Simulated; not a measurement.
# Mg3As2: one candidate structure, part 2 of 2

Aim: relax Mg3As2 from this start, structure listed in a database for this formula (Ia-3, No. 206), and see where it ends.

DFT PBE, scalar-relativistic, plane waves, PAW. Earlier steps stand in the parts before.

## 3. Full relaxation

Contents of input.yaml:

```yaml
crystal:
  lattice:
    - [-6.1810877642, 6.1810877642, 6.1810877642]
    - [6.1810877642, -6.1810877642, 6.1810877642]
    - [6.1810877642, 6.1810877642, -6.1810877642]
  atoms:
    - { symbol: Mg, position: [0.49303225, 0.75886456, 0.0235833] }
    - { symbol: Mg, position: [0.26471874, 0.74113544, 0.23416769] }
    - { symbol: Mg, position: [0.00696775, 0.03055105, 0.26583231] }
    - { symbol: Mg, position: [0.46944895, 0.4764167, 0.23528126] }
    - { symbol: Mg, position: [0.4764167, 0.23528126, 0.46944895] }
    - { symbol: Mg, position: [0.0235833, 0.49303225, 0.75886456] }
    - { symbol: Mg, position: [0.74113544, 0.23416769, 0.26471874] }
    - { symbol: Mg, position: [0.26583231, 0.00696775, 0.03055105] }
    - { symbol: Mg, position: [0.75886456, 0.0235833, 0.49303225] }
    - { symbol: Mg, position: [0.23416769, 0.26471874, 0.74113544] }
    - { symbol: Mg, position: [0.03055105, 0.26583231, 0.00696775] }
    - { symbol: Mg, position: [0.23528126, 0.46944895, 0.4764167] }
    - { symbol: Mg, position: [0.50696775, 0.24113544, 0.9764167] }
    - { symbol: Mg, position: [0.73528126, 0.25886456, 0.76583231] }
    - { symbol: Mg, position: [0.99303225, 0.96944895, 0.73416769] }
    - { symbol: Mg, position: [0.53055105, 0.5235833, 0.76471874] }
    - { symbol: Mg, position: [0.76471874, 0.53055105, 0.5235833] }
    - { symbol: Mg, position: [0.96944895, 0.73416769, 0.99303225] }
    - { symbol: Mg, position: [0.76583231, 0.73528126, 0.25886456] }
    - { symbol: Mg, position: [0.24113544, 0.9764167, 0.50696775] }
    - { symbol: Mg, position: [0.73416769, 0.99303225, 0.96944895] }
    - { symbol: Mg, position: [0.25886456, 0.76583231, 0.73528126] }
    - { symbol: Mg, position: [0.9764167, 0.50696775, 0.24113544] }
    - { symbol: Mg, position: [0.5235833, 0.76471874, 0.53055105] }
    - { symbol: As, position: [0.72798969, 0.47798969, 0.25] }
    - { symbol: As, position: [0.75, 0.77201031, 0.02201031] }
    - { symbol: As, position: [0.02201031, 0.75, 0.77201031] }
    - { symbol: As, position: [0.25, 0.72798969, 0.47798969] }
    - { symbol: As, position: [0.47798969, 0.25, 0.72798969] }
    - { symbol: As, position: [0.77201031, 0.02201031, 0.75] }
    - { symbol: As, position: [0.27201031, 0.52201031, 0.75] }
    - { symbol: As, position: [0.25, 0.22798969, 0.97798969] }
    - { symbol: As, position: [0.97798969, 0.25, 0.22798969] }
    - { symbol: As, position: [0.75, 0.27201031, 0.52201031] }
    - { symbol: As, position: [0.52201031, 0.75, 0.27201031] }
    - { symbol: As, position: [0.22798969, 0.97798969, 0.25] }
    - { symbol: As, position: [0.5, 0.0, 0.0] }
    - { symbol: As, position: [0.0, 0.0, 0.5] }
    - { symbol: As, position: [0.0, 0.5, 0.0] }
    - { symbol: As, position: [0.5, 0.5, 0.5] }
basis:
  ecutwfc: 420
kpoints:
  mp_grid: { grid: [4, 4, 4] }
hamiltonian:
  xc: pbe
scf:
  occupations: { method: gaussian, width: 0.02 }
output:
  forces: true
  stress: true
  eigenvalues: true
relax:
  adjacent_minimum: "off"
  f_tol: 0.01
  max_steps: 80
  cell: { stress_tol: 0.05 }
```

The run is started by

```sh
$ dft run input.yaml --threads 4 --pin off --max-ram 10240MiB --backend cpu --events-out ev --progress --plain --runs-dir out
```

The program printed:

```text
Warning: RAYON_NUM_THREADS=4 ignored (pool sized by the plan → 4); use --threads N
Engine: dft, aarch64-unknown-linux-gnu
Pseudopotentials: kind: paw
Pseudopotential: Mg, paw, valence charge 10, recommended cutoff 420 eV (normal), Mg.paw
Pseudopotential: As, paw, valence charge 15, recommended cutoff 420 eV (normal), As.paw
Functional definition: PBE
  parameter kappa = 0.804
  parameter beta = 0.06672455060314922
  exchange = pbe_x(kappa = kappa, mu = beta*pi^2/3)
  correlation = pbe_c(beta = beta)
Crystal: 40 atoms, lattice volume = 944.615 Å³
Basis set: ecut = 420 eV, 18533 PW (Γ), exchange–correlation on 144×144×144 points (8 copies of the dense FFT grid, shifted against one another)
Bands: 288, of which v1, the nominal top of the filled ones, is band 240 counted from 1 (239 counted from 0)
Symmetry: 24 space group operations
Space group: Ia-3 (ITA 206), of the structure as read, at distance tolerance 9.8e-5 Å
k-points: 8 of 64
Non-local potential: Mg, projectors of the file, l = 0: 3, l = 1: 2, l = 2: 1
Non-local potential: As, projectors of the file, l = 0: 2, l = 1: 2, l = 2: 3, l = 3: 1
PAW form: soft (Blöchl's): semilocal exchange-correlation on the pseudo side does not see the compensation charge
PAW one-centre angular grid: Mg, 110 points (default); XC on 64 Gauss nodes
PAW one-centre angular grid: As, 590 points (default); XC on 64 Gauss nodes
Initial density: superposition of atomic densities (neutral atoms: chi_scale 0, normalization atom), corrected by the library's trained network
Initial wavefunctions: pseudopotential atomic-orbital guess
Functional: x = pbe(κ = 0.804, μ = 0.2195149727645171), c = pbe(β = 0.06672455060314922)
SCF iter   1: F=—  HF=-123894.672483 eV  |F-HF|=—  |Δ(HF+E_count)|=         —  Δρ=2.18e-3  dr2=9.64e-2  ethr=1.77e-3  ⟨swp⟩=6.0  Hψ=9602  notcnv=0  defer=86
preconditioner: auto → Resta (q_TF=auto, 2.437 Å⁻¹)  ε∞=3.8  [insulator: Δε(μ)=1.418 eV  Ē_g=8.098 eV  σ=0.020 eV  W_gap=1.00  n_scr=224 (ndim 8)  ℏωp=13.7 eV  f_vac=0.080  D(μ)=0.00/eV (n_scr^D=0)  ε∞_Penn≈3.8]
SCF iter   2: F=—  HF=-123894.652342 eV  |F-HF|=—  |Δ(HF+E_count)|=   2.01e-2  Δρ=1.13e-3  dr2=2.40e-2  ethr=2.01e-5  ⟨swp⟩=2.0  Hψ=2918  notcnv=0  defer=340
SCF iter   3: F=—  HF=-123894.648725 eV  |F-HF|=—  |Δ(HF+E_count)|=   3.62e-3  Δρ=2.80e-4  dr2=9.23e-4  ethr=5.00e-6  ⟨swp⟩=2.0  Hψ=3157  notcnv=0  defer=340
SCF iter   4: F=—  HF=-123894.648676 eV  |F-HF|=—  |Δ(HF+E_count)|=   4.93e-5  Δρ=1.52e-4  dr2=2.13e-4  ethr=1.92e-7  ⟨swp⟩=2.0  Hψ=3116  notcnv=0  defer=340
SCF iter   5: F=—  HF=-123894.648843 eV  |F-HF|=—  |Δ(HF+E_count)|=   1.68e-4  Δρ=2.77e-5  dr2=1.20e-5  ethr=4.44e-8  ⟨swp⟩=2.0  Hψ=2476  notcnv=0  defer=340
SCF iter   6: F=—  HF=-123894.648592 eV  |F-HF|=—  |Δ(HF+E_count)|=   2.52e-4  Δρ=1.10e-5  dr2=1.65e-6  ethr=2.49e-9  ⟨swp⟩=2.0  Hψ=3884  notcnv=0  defer=340
SCF iter   7: F=—  HF=-123894.648594 eV  |F-HF|=—  |Δ(HF+E_count)|=   2.34e-6  Δρ=2.86e-6  dr2=1.08e-7  ethr=3.43e-10  ⟨swp⟩=3.0  Hψ=3884  notcnv=0  defer=340
SCF iter   8: F=-123894.648594 eV  HF=-123894.648594 eV  |F-HF|=1.29e-8  |Δ(HF+E_count)|=   1.16e-7  Δρ=7.51e-7  dr2=9.39e-9  ethr=2.08e-11  ⟨swp⟩=10.9  Hψ=11197  notcnv=0
SCF 1 converged in 8 iterations: F = -123894.648594 eV  dr2 = 9.39e-9
relax step   1: F+E_penalty+E_count = -123894.64859421 eV  Δ(F+E_penalty+E_count) = +0.000e0 eV  max|allowed force component| = 4.073e-2 eV/Å  Δτ_max = 0.0000 Å  P = +1.271 GPa  Ω = 944.615 Å³  (8 SCF iters, dr2 threshold 1.00e-7 eV, accepted)
[... 13 lines left out ...]
relax step   2: F+E_penalty+E_count = -123894.73056859 eV  Δ(F+E_penalty+E_count) = -8.197e-2 eV  max|allowed force component| = 2.066e-2 eV/Å  Δτ_max = 0.0087 Å  P = -0.335 GPa  Ω = 974.237 Å³  energy of the carried Pulay correction = -1.852e-3 eV  (6 SCF iters, dr2 threshold 4.00e-6 eV, accepted)
[... 11 lines left out ...]
relax step   3: F+E_penalty+E_count = -123894.73893508 eV  Δ(F+E_penalty+E_count) = -8.366e-3 eV  max|allowed force component| = 8.603e-3 eV/Å  Δτ_max = 0.0055 Å  P = -0.014 GPa  Ω = 968.033 Å³  energy of the carried Pulay correction = -1.469e-3 eV  (6 SCF iters, dr2 threshold 2.81e-7 eV, accepted)
[... 10 lines left out ...]
relax step   4: F+E_penalty+E_count = -123894.74047144 eV  Δ(F+E_penalty+E_count) = -1.536e-3 eV  max|allowed force component| = 8.592e-3 eV/Å  Δτ_max = 0.0000 Å  P = -0.013 GPa  Ω = 968.033 Å³  stress off target by 1.27e-2 GPa  SCF on the basis re-selected at this cell (its energy is not comparable with the rows above)  (5 SCF iters)
basis re-selected at this cell: Δ(F+E_penalty+E_count) = -1.536e-3 eV, ΔP = +0.001 GPa vs the last step (what re-selecting the basis moved, of the pressure what is left beyond the Pulay correction that the steps carried, after the strain that the cell walked since its last selection, with what the two solves' SCF thresholds leave and, on support functions, any second-order correction that the steps lacked; it is no measure of the basis error at this ecutwfc). The dense FFT grid was sized anew with the basis: this SCF ran on 75×75×75 points, the steps before it on 72×72×72, so part of this shift can come from that change (see relax.cell in the input reference). This SCF's stress stands 1.27e-2 GPa from its target on what of the cell is left free (relax.cell.stress_tol is 5.00e-2 GPa) and its largest allowed force component is 8.59e-3 eV/Å (relax.f_tol is 1.00e-2 eV/Å): within both
SCF converged after 5 iterations
Free energy (F): -123894.740471 eV
Harris-Foulkes:  -123894.740471 eV  (|F-HF|=1.82e-9)
Internal energy: -123894.740471 eV  (E = F + TS)
E sigma→0 (E₀):  -123894.740471 eV
Fermi energy:    6.246811 eV
--- Per-component energies (eV) ---
  E_band       = -12922.506999
  E_kinetic    = 3478.134060
  E_local      = -73287.091249  (includes V_loc(G=0)·N_el)
  E_nonlocal   = -8438.524473
  E_hartree    = 32238.517031
  E_xc         = -1968.649158
  E_vxc        = -2173.788888  (∫ρ·V_xc dr)
  E_paw        = -36390.384086  (= ΣΔE_a)
  E_vpaw       = 3021.731200  (= ΣTr[D̂ρ^β])
  E_aug_tail   = 0.000083  (compensation charges beyond the density's cutoff)
  E_ewald      = -39526.742679
  E_smearing   = -0.000000  (= −TS)
  E_closure    = 0.000000  (closes the sum)
  Σ components = -123894.740471   (vs F -123894.740471, Δ=0.00e0)
--- Forces (eV/Å), atoms counted from 1 ---
  atom   1  Mg    -0.00116878     0.00113662     0.00162176
  atom   2  Mg     0.00116878     0.00113662    -0.00162176
  atom   3  Mg    -0.00116878    -0.00113662    -0.00162176
  atom   4  Mg    -0.00113662     0.00162176     0.00116878
  atom   5  Mg     0.00162176     0.00116878    -0.00113662
  atom   6  Mg     0.00162176    -0.00116878     0.00113662
  atom   7  Mg     0.00113662    -0.00162176     0.00116878
  atom   8  Mg    -0.00162176    -0.00116878    -0.00113662
  atom   9  Mg     0.00113662     0.00162176    -0.00116878
  atom  10  Mg    -0.00162176     0.00116878     0.00113662
  atom  11  Mg    -0.00113662    -0.00162176    -0.00116878
  atom  12  Mg     0.00116878    -0.00113662     0.00162176
  atom  13  Mg     0.00116878    -0.00113662    -0.00162176
  atom  14  Mg    -0.00116878    -0.00113662     0.00162176
  atom  15  Mg     0.00116878     0.00113662     0.00162176
  atom  16  Mg     0.00113662    -0.00162176    -0.00116878
  atom  17  Mg    -0.00116878     0.00113662    -0.00162176
  atom  18  Mg     0.00113662     0.00162176     0.00116878
  atom  19  Mg     0.00162176    -0.00116878    -0.00113662
  atom  20  Mg    -0.00113662    -0.00162176     0.00116878
  atom  21  Mg     0.00162176     0.00116878     0.00113662
  atom  22  Mg    -0.00113662     0.00162176    -0.00116878
  atom  23  Mg    -0.00162176     0.00116878    -0.00113662
  atom  24  Mg    -0.00162176    -0.00116878     0.00113662
  atom  25  As    -0.00000000    -0.00000000    -0.00859159
  atom  26  As     0.00859159     0.00000000     0.00000000
  atom  27  As    -0.00000000     0.00859159     0.00000000
  atom  28  As    -0.00859159     0.00000000     0.00000000
  atom  29  As     0.00000000    -0.00859159     0.00000000
  atom  30  As     0.00000000    -0.00000000     0.00859159
  atom  31  As     0.00000000     0.00000000     0.00859159
  atom  32  As    -0.00859159     0.00000000    -0.00000000
  atom  33  As     0.00000000    -0.00859159    -0.00000000
  atom  34  As     0.00859159     0.00000000    -0.00000000
  atom  35  As    -0.00000000     0.00859159    -0.00000000
  atom  36  As    -0.00000000    -0.00000000    -0.00859159
  atom  37  As    -0.00000000     0.00000000     0.00000000
  atom  38  As     0.00000000     0.00000000    -0.00000000
  atom  39  As    -0.00000000     0.00000000    -0.00000000
  atom  40  As     0.00000000     0.00000000    -0.00000000
  max |Σ_I F_I| component: 1.73e-18 eV/Å
--- Stress (GPa, compression-positive) ---
       -0.012670      -0.000000      -0.000000
       -0.000000      -0.012670       0.000000
       -0.000000       0.000000      -0.012670
  P = ⅓ Tr σ = -0.0127 GPa (-0.127 kbar)
--- Band table (eV; the first three rows and the last of 8) ---
  k-point 0: bands = ["-69.8066", "-69.8063", "-69.8063", "-69.8063", "-69.8063", "-69.8063", "-69.8063", "-69.8063", "-69.8063", "-69.8060", "-69.8060", "-69.8060", "-69.8060", "-69.8060", "-69.8060", "-69.8058", "-69.8058", "-69.8058", "-69.8058", "-69.8058", "-69.8058", "-69.8058", "-69.8058", "-69.8056", "-36.5786", "-36.5786", "-36.5786", "-36.5784", "-36.5784", "-36.5784", "-36.5771", "-36.5771", "-36.5771", "-36.5768", "-36.5768", "-36.5764", "-36.5764", "-36.5764", "-36.5762", "-36.5759", "-36.5759", "-36.5759", "-36.5741", "-36.5741", "-36.5741", "-36.5741", "-36.5741", "-36.5741", "-36.5635", "-36.5624", "-36.5624", "-36.5624", "-36.5620", "-36.5620", "-36.5620", "-36.5619", "-36.5619", "-36.5611", "-36.5611", "-36.5611", "-36.5610", "-36.5610", "-36.5610", "-36.5601", "-36.5601", "-36.5601", "-36.5600", "-36.5600", "-36.5600", "-36.5599", "-36.5599", "-36.5592", "-36.5474", "-36.5474", "-36.5474", "-36.5472", "-36.5472", "-36.5472", "-36.5453", "-36.5451", "-36.5451", "-36.5448", "-36.5448", "-36.5448", "-36.5446", "-36.5446", "-36.5442", "-36.5442", "-36.5442", "-36.5441", "-36.5425", "-36.5425", "-36.5425", "-36.5423", "-36.5423", "-36.5423", "-28.3299", "-28.3299", "-28.3299", "-28.3299", "-28.3299", "-28.3299", "-28.3299", "-28.3299", "-28.3221", "-28.3221", "-28.3221", "-28.3221", "-28.3221", "-28.3221", "-28.3219", "-28.3219", "-28.3219", "-28.3218", "-28.3218", "-28.3218", "-28.3161", "-28.3161", "-28.3160", "-28.3160", "-28.3160", "-28.3160", "-28.3160", "-28.3160", "-28.3160", "-28.3160", "-28.3160", "-28.3158", "-28.3115", "-28.3115", "-28.3115", "-28.3115", "-28.3115", "-28.3115", "-28.3115", "-28.3115", "-28.3085", "-28.3085", "-28.3085", "-28.3084", "-28.3084", "-28.3084", "-28.3084", "-28.3084", "-28.3084", "-28.3084", "-28.3084", "-28.3083", "-28.3051", "-28.3051", "-28.3051", "-28.3051", "-28.3051", "-28.3051", "-28.3050", "-28.3050", "-28.3050", "-28.3050", "-28.3050", "-28.3050", "-28.3046", "-28.3045", "-28.3045", "-28.3045", "-28.3042", "-28.3041", "-28.3041", "-28.3041", "-28.3041", "-28.3041", "-28.3041", "-28.3041", "-28.3041", "-28.3040", "-28.3040", "-28.3040", "-4.8961", "-4.2107", "-4.2107", "-4.2107", "-4.2028", "-4.2028", "-4.0901", "-4.0901", "-4.0901", "-3.9659", "-3.9659", "-3.9659", "-3.8353", "-3.7690", "-3.7690", "-3.7669", "1.7473", "1.7473", "1.7473", "2.2309", "2.2309", "2.2309", "2.3108", "2.3108", "2.3252", "2.3252", "2.3252", "2.4035", "2.4035", "2.4035", "2.6306", "3.2594", "3.2594", "3.2594", "3.3829", "3.3829", "3.5575", "3.5575", "3.5575", "3.8174", "3.8625", "3.8625", "3.8625", "4.1071", "4.1071", "4.1071", "4.1854", "4.1854", "4.1854", "4.9208", "4.9208", "4.9208", "4.9897", "4.9897", "5.0432", "5.0432", "5.0432", "5.0923", "5.0923", "5.0923", "5.1570", "5.5352", "5.5352", "5.5352", "6.9581", "7.0118", "7.0118", "7.2625", "8.0364", "8.0364", "8.0364", "8.8331", "8.8331", "8.8481", "8.8481", "8.8481", "9.1040", "9.1040", "9.1040", "9.2158", "9.3067", "9.3067", "9.3067", "10.2343", "10.2343", "10.2343", "10.2495", "10.2495", "10.2495", "10.2578", "10.4558", "10.4558", "10.4617", "10.4617", "10.4617", "10.5514", "10.5514", "10.6334", "10.6334", "10.6334", "10.7119", "10.7119", "10.7119", "11.0882", "11.0882", "11.0882", "11.2217", "11.2217", "11.3166", "11.3166", "11.3166", "11.4668"]
[... 3 lines left out ...]
--- Relaxed structure (3 steps of the walk, 3 accepted, 1 SCFs on fresh bases) ---
  F+E_penalty+E_count = -123894.74047144 eV   max|allowed force component| = 8.592e-3 eV/Å   (the final SCF, on the basis selected at the relaxed cell)
  cell:  # Å, volume = 968.0325 Å³
    - [-6.231749456522598, 6.231749456522598, 6.231749456522598]
    - [6.231749456522598, -6.231749456522598, 6.231749456522598]
    - [6.231749456522598, 6.231749456522598, -6.231749456522598]
  atoms:
    - { symbol: Mg, position: [0.493238326152665, 0.7589236451983767, 0.023984020224631114] }
    - { symbol: Mg, position: [0.2650603750262545, 0.7410763548016234, 0.23431468095428837] }
    - { symbol: Mg, position: [0.006761673847335101, 0.030745694071966215, 0.2656853190457117] }
    - { symbol: Mg, position: [0.46925430592803385, 0.47601597977536897, 0.2349396249737455] }
    - { symbol: Mg, position: [0.47601597977536897, 0.2349396249737455, 0.46925430592803385] }
    - { symbol: Mg, position: [0.023984020224631142, 0.49323832615266505, 0.7589236451983767] }
    - { symbol: Mg, position: [0.7410763548016234, 0.23431468095428837, 0.2650603750262545] }
    - { symbol: Mg, position: [0.2656853190457117, 0.006761673847335073, 0.030745694071966187] }
    - { symbol: Mg, position: [0.7589236451983767, 0.023984020224631072, 0.493238326152665] }
    - { symbol: Mg, position: [0.23431468095428837, 0.2650603750262545, 0.7410763548016234] }
    - { symbol: Mg, position: [0.030745694071966187, 0.2656853190457117, 0.006761673847335073] }
    - { symbol: Mg, position: [0.2349396249737455, 0.46925430592803385, 0.47601597977536897] }
    - { symbol: Mg, position: [0.5067616738473352, 0.24107635480162348, 0.976015979775369] }
    - { symbol: Mg, position: [0.7349396249737457, 0.25892364519837663, 0.7656853190457118] }
    - { symbol: Mg, position: [0.9932383261526649, 0.969254305928034, 0.7343146809542884] }
    - { symbol: Mg, position: [0.5307456940719661, 0.5239840202246311, 0.7650603750262543] }
    - { symbol: Mg, position: [0.7650603750262543, 0.530745694071966, 0.5239840202246311] }
    - { symbol: Mg, position: [0.969254305928034, 0.7343146809542884, 0.9932383261526649] }
    - { symbol: Mg, position: [0.7656853190457118, 0.7349396249737455, 0.25892364519837663] }
    - { symbol: Mg, position: [0.24107635480162348, 0.976015979775369, 0.5067616738473352] }
    - { symbol: Mg, position: [0.7343146809542884, 0.9932383261526649, 0.969254305928034] }
    - { symbol: Mg, position: [0.25892364519837663, 0.7656853190457118, 0.7349396249737457] }
    - { symbol: Mg, position: [0.976015979775369, 0.5067616738473352, 0.24107635480162348] }
    - { symbol: Mg, position: [0.5239840202246311, 0.7650603750262545, 0.5307456940719661] }
    - { symbol: As, position: [0.728091135147628, 0.478091135147628, 0.25000000000000006] }
    - { symbol: As, position: [0.7500000000000002, 0.7719088648523723, 0.021908864852372083] }
    - { symbol: As, position: [0.021908864852372117, 0.7500000000000001, 0.7719088648523722] }
    - { symbol: As, position: [0.25000000000000006, 0.728091135147628, 0.478091135147628] }
    - { symbol: As, position: [0.478091135147628, 0.25000000000000006, 0.728091135147628] }
    - { symbol: As, position: [0.7719088648523722, 0.021908864852372117, 0.7500000000000001] }
    - { symbol: As, position: [0.27190886485237203, 0.5219088648523721, 0.75] }
    - { symbol: As, position: [0.25, 0.22809113514762794, 0.9780911351476279] }
    - { symbol: As, position: [0.9780911351476279, 0.25, 0.22809113514762794] }
    - { symbol: As, position: [0.75, 0.27190886485237203, 0.5219088648523721] }
    - { symbol: As, position: [0.5219088648523721, 0.75, 0.27190886485237203] }
    - { symbol: As, position: [0.22809113514762794, 0.9780911351476279, 0.25] }
    - { symbol: As, position: [0.5, 0.0, 0.0] }
    - { symbol: As, position: [0.0, 0.0, 0.5] }
    - { symbol: As, position: [0.0, 0.5, 0.0] }
    - { symbol: As, position: [0.5, 0.5, 0.5] }
```

It took 7.5 min on 4 threads of Arm Neoverse N1, shared host; peak memory 5.2 GiB.

Step by step:

| step | energy from step 1 (eV/cell) | largest force component (eV/Å) | pressure (GPa) | volume (Å³) |
| --- | --- | --- | --- | --- |
| 1 | 0.0000 | 0.0407 | 1.27 | 944.61 |
| 2 | -0.0820 | 0.0207 | -0.34 | 974.24 |
| 3 | -0.0903 | 0.0086 | -0.01 | 968.03 |
| 4 | -0.0919 | 0.0086 | -0.01 | 968.03 |

Step 1 is the start. Step 4 repeats the geometry before it on a plane-wave basis chosen anew for that cell, so its energy need not be comparable with the rows above.

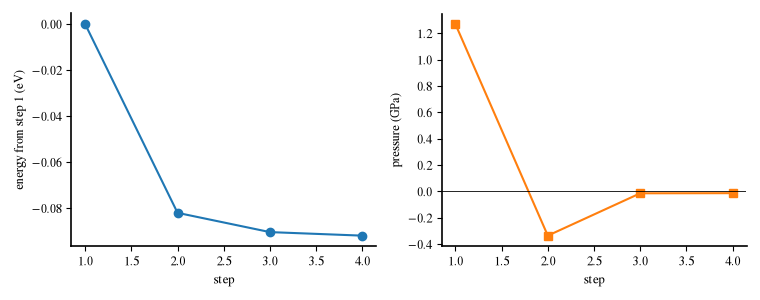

Energy and pressure along the relaxation.

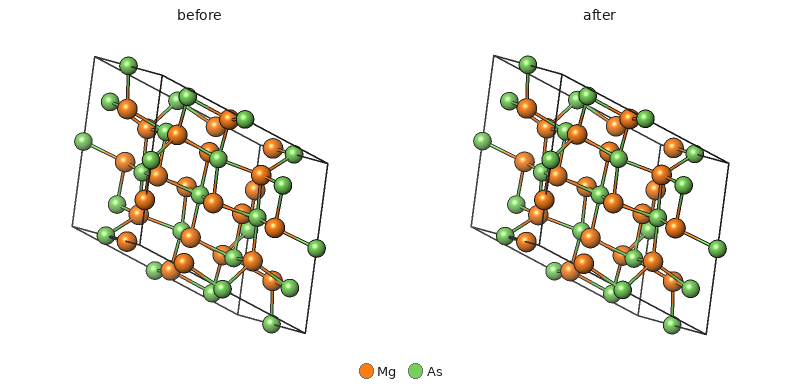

Before and after, at one scale. The change is too small to see at this scale.

|  | before | after | change |
| --- | --- | --- | --- |
| a (Å) | 10.706 | 10.794 | +0.8 % |
| b (Å) | 10.706 | 10.794 | +0.8 % |
| c (Å) | 10.706 | 10.794 | +0.8 % |
| volume (Å³/atom) | 23.62 | 24.20 | +2.5 % |
| shortest distance (Å) | 2.611 | 2.628 | +0.7 % |
| space group (0.01 Å) | Ia-3 | Ia-3 | same |

The run keeps the 24 symmetry operations of the start, so it could not have lowered the symmetry.

## 4. Results

This closing draws on all 2 parts. Changes of volume or cell count from the first structure of part 1.

Formation energies count from the elements, computed with the same settings in runs not shown here.

```
                          quantity                                                                         value
               cell (conventional)  a = 12.463 Å, b = 12.463 Å, c = 12.463 Å, α = 90.00°, β = 90.00°, γ = 90.00°
                       space group                                                                Ia-3 (No. 206)
                            volume                                                                 24.20 Å³/atom
                   gap on the mesh                                                                       1.42 eV
formation energy from the elements                                                                -0.633 eV/atom
```

What this shows: The space group stayed Ia-3, and from the first guess the volume went from 23.62 to 24.20 Å³/atom. With -0.63 eV/atom it lies under the elements, which doesn't yet make it stable against other compounds of them.
